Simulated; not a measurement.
# V_Mg-H in MgS (F-43m), charge +1, part 2 of 2

How does the lattice of MgS (F-43m) respond to V_Mg-H at charge +1, and which states lie at the filling edge? The model is a cell of 54 host atoms with 1 Mg taken out and 1 H put in.

Plane-wave PAW DFT, PBEsol and r2SCAN; relaxation and single points of a defect supercell at fixed charge in a uniform background.

So far: Set-up; Relaxation, PBEsol.

## (2) Relaxation, PBEsol (continued)

Level of this step: plane-wave PAW DFT, PBEsol; relaxation of all atoms of a defect supercell at fixed charge in a uniform background.

The steps of the relaxation:

```
step  energy less that of the first step (eV)  largest force component (eV/Å)
   1                                   0.0000                          2.4998
   2                                  -1.4550                          0.9722
   3                                  -1.7968                          0.6404
   4                                  -1.8389                          0.0380
   5                                  -1.8389                          0.0381
   6                                  -1.8410                          0.0346
   7                                  -1.8414                          0.0056
   8                                  -1.8414                          0.0056
```

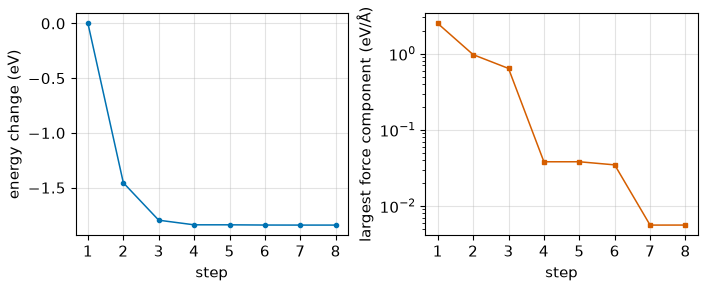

Energy and largest force along the relaxation.

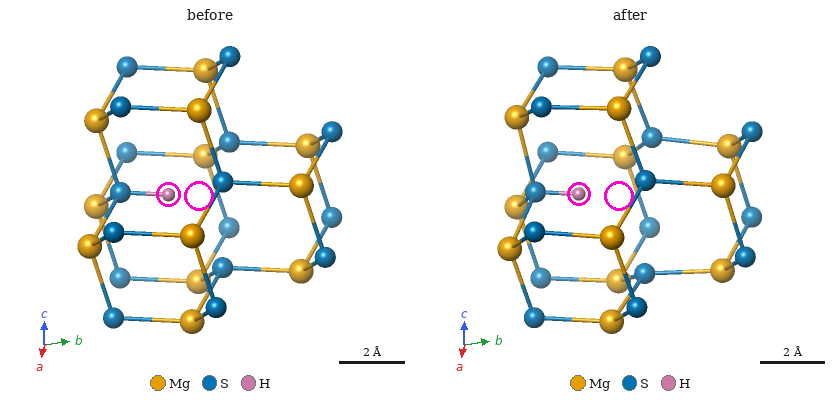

Before and after: the atoms that start within 5 Å of the centre. H54, which moves most, is ringed if it is among them. A ring with no atom in it marks the empty centre.

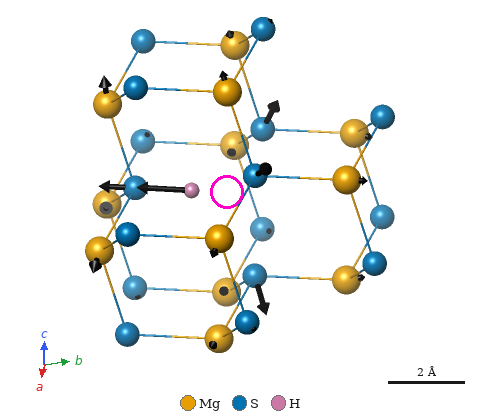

Displacements in the relaxation from the typed sites near the centre, exaggerated, the mean shift taken out; the longest in the cell stands for 0.32 Å. A ring marks the centre wherever it is empty.

The atoms that moved most (Å, from the sites as typed, ahead of the random displacement, the mean shift of all atoms taken out):

```
atom      dx      dy      dz  length
 H54  -0.177   0.193  -0.178   0.316
 S35   0.140   0.146   0.139   0.246
 S34  -0.132  -0.124   0.119   0.217
 S18   0.116  -0.120  -0.127   0.210
 S30  -0.101   0.101  -0.101   0.175
Mg29  -0.057  -0.096  -0.057   0.125
Mg46  -0.061   0.060   0.088   0.122
Mg25   0.088   0.059  -0.061   0.122
```

The largest force component ends at 0.0056 eV/Å, within the tolerance of 0.03 eV/Å. The energy fell by 1.84 eV, counted from the randomly displaced start.

Neighbours of the ideal centre at the end:

```
atom  distance (Å)
 H54         1.259
 S30         2.618
 S18         2.657
 S34         2.667
 S35         2.694
Mg13         4.028
 Mg5         4.030
Mg50         4.033
Mg21         4.033
Mg31         4.036
Mg17         4.038
Mg52         4.038
Mg33         4.042
Mg23         4.047
Mg29         4.075
Mg25         4.078
```

Neighbours of the added atoms: H54: S30 1.36, Mg25 3.15, Mg46 3.15 Å.

## (3) Levels and charges at this geometry

This run also reports how far each state near the gap is spread, and the spin density at the nuclei.

File qp1_M2.point/input.yaml:

```yaml
crystal:
  checkpoint: "../qp1_M2.relax.run"
  host: checkpoint
total_charge: 1
basis:
  ecutwfc: 420
  xc_grid: 2
hamiltonian:
  xc: pbesol
kpoints:
  mp_grid: { grid: [1, 1, 1], shift: [0.25, 0.25, 0.25] }
magnetization:
  spin_polarized: true
  initial_magnetization: 2
  spin_locking: { lock_magnetization: hard }
scf:
  occupations: { method: fermi_dirac, width: 0.01 }
  max_iter: 80
output:
  forces: true
  eigenvalues: true
  charged_corrections:
    epsilon: 4.14
    static_epsilon: 6.69
    defect_position: [0.333333, 0.666667, 0.666667]
  eigenstates: { localisation: true }
  populations: true
  efg: {}
checkpoint:
  read: "../qp1_M2.relax.run"
  write: "../qp1_M2.point.run"
  compress: false
  write_wavefunctions: false
  write_every: 100000
```

Launch:

```
$ dft run input.yaml --threads 4 --pin off --max-ram 6594MiB --backend cpu --events-out ev --progress --plain --runs-dir out
```

Numbers of over 12 decimals in the logs are rounded to 6 here.

What it wrote:

```text
[...]
crystal.checkpoint: the structure is that of <dir>, a `relax` run, at its step 8: its result, under pbesol at a charge of 1 e; 54 atoms read, 0 with a starting moment; crystal.structure_sha256 for this input is
[...]
Crystal: 54 atoms, lattice volume = 1218.435 Å³
Basis set: ecut = 420 eV, 23589 PW (Γ), exchange–correlation on 162×162×162 points (8 copies of the dense FFT grid, shifted against one another)
Bands: 266, of which v1, the nominal top of the filled ones, is band 211 counted from 1 (210 counted from 0)
Symmetry: 1 space group operations
[...]
k-points: 1
[...]
Starting moments: Σ|m| = 2 μB on 54 of 54 sites; this step starts from the density that it was given
[...]
SCF iter   2: F=-73694.595332 eV  HF=-73694.595332 eV  |F-HF|=7.32e-9  |Δ(HF+E_count)|=   4.00e-9  Δρ=3.15e-7 (↑2.83e-7 ↓3.15e-7)  dr2=7.84e-9  dr2_m=9.21e-11  M=2.000 μB ∫|m|=2.117 μB  ethr=2.83e-12  ⟨swp⟩=2.0  Hψ=908  notcnv=0
SCF 1 converged in 2 iterations: F = -73694.595332 eV  dr2 = 7.84e-9
[...]
SCF converged after 2 iterations
Magnetization: 2.0000 μB (212.0000 up, 210.0000 down)
Absolute magnetization: 2.1132 μB (∫|ρ↑−ρ↓|, with the PAW one-centre terms)
[...]
Per-site moments (μB) at R_I (Å): [(3.993641600766465e-5, 1.006476), (0.000962515, 1.002379), (3.3435069895806144e-5, 1.006635), [... 51 left out ...]
Free energy (F): -73694.595332 eV
[...]
Internal energy: -73694.595332 eV  (E = F + TS)
E sigma→0 (E₀):  -73694.595332 eV
Entropy (-TS):   -0.000000 eV (-0.000 meV/atom)
Fermi energy:    3.107653 (↑ 4.814607, ↓ 3.105399) eV
[...]
--- Forces (eV/Å), atoms counted from 1 ---
  atom   1  Mg    -0.00052443     0.00227919    -0.00059756
  atom   2  S     -0.00073947    -0.00115526    -0.00056114
  [... 2 atoms left out ...]
  atom   5  Mg    -0.00251266     0.00009483    -0.00345202
  [... 7 atoms left out ...]
  atom  13  Mg    -0.00268513    -0.00193800    -0.00023990
  [... 4 atoms left out ...]
  atom  18  S      0.00016225    -0.00192489     0.00148783
  [... 2 atoms left out ...]
  atom  21  Mg    -0.00419977    -0.00082327    -0.00518927
  [... 8 atoms left out ...]
  atom  30  S      0.00144079    -0.00021956     0.00155382
  atom  31  Mg    -0.00017956    -0.00150611    -0.00207028
  [... 2 atoms left out ...]
  atom  34  S      0.00341924    -0.00137974    -0.00011975
  atom  35  S      0.00505701     0.00507408     0.00492457
  [... 14 atoms left out ...]
  atom  50  Mg    -0.00026096    -0.00358691    -0.00265735
  [... 3 atoms left out ...]
  atom  54  H     -0.00185160     0.00145366    -0.00111788
  max |Σ_I F_I| component: 1.34e-5 eV/Å
--- PAW observables at the nuclei: V_zz in 10²¹ V/m², potentials from the cell's mean, atoms counted from 1 ---
  [... 8 lines on atoms farther from the defect left out ...]
  atom   5  Mg V_zz =    +0.439610   η = 0.4351   by run symmetry: allowed
            electrostatic potential = -1098.419873 V   contact ρ = 7763.330471 e/Å³   contact ρ_s (e/Å³): all electrons -0.048671, valence -0.048134
  [... 14 lines on atoms farther from the defect left out ...]
  atom  13  Mg V_zz =    +0.589850   η = 0.1270   by run symmetry: allowed
[...]
atom  18  S  V_zz =   +13.168543   η = 0.0989   by run symmetry: allowed
[...]
atom  21  Mg V_zz =    +0.444811   η = 0.4366   by run symmetry: allowed
[...]
atom  30  S  V_zz =   +14.722718   η = 0.0357   by run symmetry: allowed
[...]
atom  31  Mg V_zz =    +0.642871   η = 0.2003   by run symmetry: allowed
[...]
atom  34  S  V_zz =   +13.232808   η = 0.0987   by run symmetry: allowed
[...]
atom  35  S  V_zz =   +14.808023   η = 0.0382   by run symmetry: allowed
[...]
atom  50  Mg V_zz =    +0.596635   η = 0.1239   by run symmetry: allowed
[...]
atom  54  H  V_zz =    +2.029973   η = 0.0003   by run symmetry: allowed
[...]
--- Charged-cell corrections in eV (Makov–Payne, q = +1.000 e, ε = 4.140 of the electrons, 6.690 with the ions) ---
[...]
E_corr1          = +0.470284  (monopole, q²α_M/2εL)
  F Makov-Payne    = n/a  (the rows are of the electrons' constant alone; dft place-levels tells what screens the charge)
[...]
--- Band table (eV) ---
[...]
--- Löwdin populations: 54 sites ---
  site symbol       q [e]    m [muB]
     0     Mg      8.5857    -0.0000
     1      S      7.2798     0.0015
  [... 2 atoms left out ...]
     4     Mg      8.5829    -0.0027
  [... 7 atoms left out ...]
    12     Mg      8.5841    -0.0034
  [... 4 atoms left out ...]
    17      S      6.9719     0.5177
  [... 2 atoms left out ...]
    20     Mg      8.5829    -0.0027
  [... 8 atoms left out ...]
    29      S      6.7263     0.0126
    30     Mg      8.5821    -0.0029
  [... 2 atoms left out ...]
    33      S      6.9705     0.5204
    34      S      6.9546     0.5470
  [... 14 atoms left out ...]
    49     Mg      8.5840    -0.0034
  [... 3 atoms left out ...]
    53      H      0.8290    -0.0006
  spilling = 0.007469 (of n_electrons = 422.000000)
```

Elapsed: 26 s, on 4 threads of Arm Neoverse V2, shared host; peak memory 3.1 GiB.

States next to the filling edge at the first k-point, on the run's own zero (eigenstates.tsv). The participation number counts the atoms that a state is spread over, of 54; bands count from 0.

```
spin  band  energy (eV)  occupation  participation  largest share on  share
down   204        2.731        1.00           29.1               S24   0.06
down   205        2.755        1.00           20.9               S35   0.11
down   206        2.783        1.00           29.2               S35   0.06
down   207        2.813        1.00           22.4               S18   0.10
down   208        2.920        1.00           26.4               S37   0.07
down   209        2.939        1.00           31.8               S35   0.05
down   210        3.271        0.00            3.9               S35   0.47
down   211        3.399        0.00            4.1               S34   0.34
down   212        6.713        0.00           53.2              Mg29   0.02
down   213        7.344        0.00           48.2              Mg29   0.03
down   214        7.361        0.00           49.1               Mg9   0.03
  up   206        2.702        1.00           22.4               S35   0.13
  up   207        2.732        1.00           25.5               S12   0.08
  up   208        2.765        1.00           34.0               S37   0.04
  up   209        2.803        1.00           18.4               S34   0.12
  up   210        2.918        1.00           28.7               S10   0.06
  up   211        2.932        1.00           30.9                S2   0.06
  up   212        6.695        0.00           53.3              Mg29   0.02
  up   213        7.332        0.00           48.8              Mg29   0.03
  up   214        7.353        0.00           49.3               Mg9   0.03
  up   215        7.361        0.00           49.2              Mg15   0.03
  up   216        7.718        0.00           46.0               S30   0.05
```

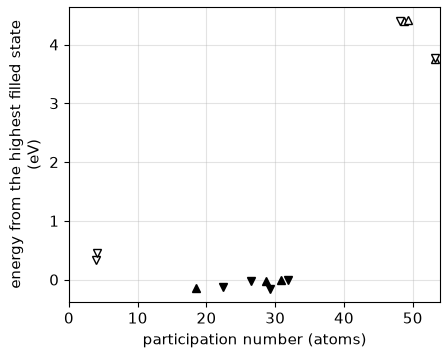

States next to the filling edge at the first k-point: energy against spread. Filled marks are occupied, open marks empty; triangles up and down are the spins.

Under PBEsol at one point at (¼, ¼, ¼), the highest filled state is spin down, spread over 32 of 54 atoms, and the lowest empty one, 0.33 eV above it, is spin down, spread over 4 of 54 atoms.

Löwdin populations of the atoms near the centre, and their excess over far atoms of the same element, which can also hold differences between inequivalent host sites (the log counts sites from 0):

```
atom  distance from the centre (Å)  electrons  excess
 H54                          1.26      0.829       -
 S30                          2.62      6.726  -0.535
 S18                          2.66      6.972  -0.289
 S34                          2.67      6.971  -0.291
 S35                          2.69      6.955  -0.307
Mg13                          4.03      8.584  -0.002
 Mg5                          4.03      8.583  -0.004
Mg50                          4.03      8.584  -0.003
```

The largest moments in the atoms' spheres: S35 0.34, S34 0.33, S18 0.32, S49 0.08, S32 0.07, S53 0.07 μB.

Isotropic hyperfine couplings from the contact spin densities (Fermi contact term with core polarisation, no dipolar part), the largest:

```
atom  isotope  distance from the centre (Å)  contact spin density (e/Å³)  A (MHz)
 S18      33S                          2.66                        0.256      6.5
 S34      33S                          2.67                        0.255      6.5
 S35      33S                          2.69                        0.243      6.2
 S32      33S                          6.16                       0.0551      1.4
 S53      33S                          6.16                       0.0545      1.4
Mg50     25Mg                          4.03                      -0.0622      1.3
Mg13     25Mg                          4.03                      -0.0621      1.3
 S49      33S                          6.16                       0.0487      1.2
Mg31     25Mg                          4.04                      -0.0523      1.1
Mg52     25Mg                          4.04                      -0.0523      1.1
```

## (4) Single point, r2SCAN

r2SCAN on the same structure is run to see how far the result rests on the functional, though not on the errors that semilocal functionals share. This run also reports how far each state near the gap is spread, and the spin density at the nuclei.

qp1_M2.r2scan/input.yaml, as its differences from qp1_M2.point/input.yaml of step 3:

```diff
@@ -5,6 +5,6 @@
 basis:
-  ecutwfc: 420
+  ecutwfc: 500
   xc_grid: 2
 hamiltonian:
-  xc: pbesol
+  xc: r2scan
 kpoints:
@@ -29,4 +29,3 @@
 checkpoint:
-  read: "../qp1_M2.relax.run"
-  write: "../qp1_M2.point.run"
+  write: "../qp1_M2.r2scan.run"
   compress: false
```

What it wrote:

```text
[...]
Warning: This run holds its total moment fixed (magnetization.spin_locking.lock_magnetization: hard) and mixes its density by anderson or broyden (scf.mixing.algorithm, typed or taken by auto). [...]
[...]
Crystal: 54 atoms, lattice volume = 1218.435 Å³
Basis set: ecut = 500 eV, 30923 PW (Γ), exchange–correlation on 180×180×180 points (8 copies of the dense FFT grid, shifted against one another)
Bands: 266, of which v1, the nominal top of the filled ones, is band 211 counted from 1 (210 counted from 0)
Symmetry: 1 space group operations
[...]
k-points: 1
[...]
Starting moments: Σ|m| = 2 μB on 3 of 54 sites
[...]
atom  54  H  V_zz =    +1.994913   η = 0.0001   by run symmetry: allowed
[...]
E_corr1          = +0.470284  (monopole, q²α_M/2εL)
[...]
--- Band table (eV) ---
[...]
--- Löwdin populations: 54 sites ---
  site symbol       q [e]    m [muB]
     0     Mg      8.5506     0.0000
     1      S      7.3248     0.0005
[...]
4     Mg      8.5481    -0.0036
[...]
12     Mg      8.5494    -0.0045
[...]
17      S      6.9867     0.5494
[...]
20     Mg      8.5480    -0.0037
  [... 8 atoms left out ...]
    29      S      6.7434     0.0093
    30     Mg      8.5478    -0.0042
  [... 2 atoms left out ...]
    33      S      6.9843     0.5532
    34      S      6.9520     0.5999
  [... 14 atoms left out ...]
    49     Mg      8.5493    -0.0046
  [... 3 atoms left out ...]
    53      H      0.8365    -0.0022
  spilling = 0.006973 (of n_electrons = 422.000000)
[key lines of the parts left out:]
SCF converged after 19 iterations
Magnetization: 2.0000 μB (212.0000 up, 210.0000 down)
Free energy (F): -74645.515594 eV
Fermi energy:    3.030424 (↑ 4.988881, ↓ 3.030420) eV
```

The job ended after 1.9 min (4 threads; peak memory 4.6 GiB).

Under r2SCAN at one point at (¼, ¼, ¼) the largest force component on this structure is 0.23 eV/Å, so it isn't at rest in these settings.

Under r2SCAN at one point at (¼, ¼, ¼), the highest filled state is spin down, spread over 9 of 54 atoms, and the lowest empty one, 0.52 eV above it, is spin down, spread over 3 of 54 atoms.

The largest moments in the atoms' spheres: S35 0.38, S34 0.35, S18 0.35, S49 0.08, S32 0.06, S53 0.06 μB.

Contact couplings A = (2/3) μ0 ge μB gN μN ρs / (2S h), for each element's most abundant magnetic isotope:

```
atom  isotope  distance from the centre (Å)  contact spin density (e/Å³)  A (MHz)
 S35      33S                          2.69                        0.779     19.8
 S34      33S                          2.67                        0.775     19.7
 S18      33S                          2.66                        0.773     19.7
 S49      33S                          6.16                        0.172      4.4
 S32      33S                          6.16                        0.157      4.0
```

From the caveats of place-levels on the PBEsol run of this state at one point at (¼, ¼, ¼), each cut to its opening words:

- charge +1 (2 μB): how wide its charge is, is not read beside other atoms or cores, and a band state would take no correction
- charge +1 (2 μB): its alignment with the host at atomic sites is doubtful: the mean over the far sites moves by -0.1485 eV from their farther parts to their nearer, more than [...]
- charge +1 (2 μB): flagged: stability check not made

## (5) Results

```json
{
 "charge": "+1",
 "total moment": "2.00 μB, locked in the input",
 "energy gained in the first finished relaxation of this state as set up": "1.84 eV, from the start as set up",
 "largest displacement from the places given at the start (PBEsol)": "0.32 Å",
 "atoms nearest to the centre (PBEsol)": "H 1.26, S 2.62, S 2.66, S 2.67, S 2.69, Mg 4.03, Mg 4.03, Mg 4.03, Mg 4.03, Mg 4.04, Mg 4.04, Mg 4.04, Mg 4.04, Mg 4.05 Å",
 "correction by place-levels, image charge and alignment (PBEsol)": "0.05 eV",
 "highest filled state at the first k-point (PBEsol, one point at (¼, ¼, ¼))": "spin down, spread over 32 of 54 atoms",
 "lowest empty state at the first k-point (PBEsol, one point at (¼, ¼, ¼))": "0.33 eV above it, spin down, spread over 4 of 54 atoms",
 "largest moment in an atom's sphere (PBEsol, one point at (¼, ¼, ¼))": "0.34 μB on S35; 2 others come within a tenth of that",
 "largest contact hyperfine coupling (PBEsol, one point at (¼, ¼, ¼))": "6.5 MHz (33S, S18)",
 "highest filled state at the first k-point (r2SCAN, one point at (¼, ¼, ¼))": "spin down, spread over 9 of 54 atoms",
 "lowest empty state at the first k-point (r2SCAN, one point at (¼, ¼, ¼))": "0.52 eV above it, spin down, spread over 3 of 54 atoms",
 "largest moment in an atom's sphere (r2SCAN, one point at (¼, ¼, ¼))": "0.38 μB on S35; 2 others come within a tenth of that"
}
```

In words: At charge +1 the cell relaxes by 1.84 eV from its start (a figure that depends in part on that start) in its first finished relaxation; after the last one (PBEsol) atoms stand up to 0.32 Å from the places given at the start; at the first k-point (PBEsol, one point at (¼, ¼, ¼)) the highest filled state is spread over 32 of 54 atoms and the lowest empty one lies 0.33 eV above it. place-levels (PBEsol) holds charge +1 at 2 μB (lowest) and 0 μB (0.17 eV over the lowest), and puts (+1/0) at 0.12 eV above the valence top, with a gap of 3.31 eV. The energy fell by 1.841 eV from the randomly displaced start; against the sites as typed, H54 ends farthest off, by 0.32 Å, once the mean shift is taken out. What this leaves open (PBEsol results): one k-point off the zone centre stands for the whole zone; PBEsol makes the gap too small and tends to spread out bound carriers.

[Logs are printed without paths, hosts, clocks, repeated set-up lines and the standing remarks that a program may print on its own settings, such as how far it seeks lower states.]

[Hosts, paths, dates, database ids (printed as entryN), source tags and the programs' standing remarks are cut or masked in the printed files.]

[A defect's name tells the site on which it was built; relaxed atoms can leave that site.]

[For some hosts the program warned that the k-mesh of the response run may be too coarse for force constants and the static dielectric constant; such warnings are not shown here.]
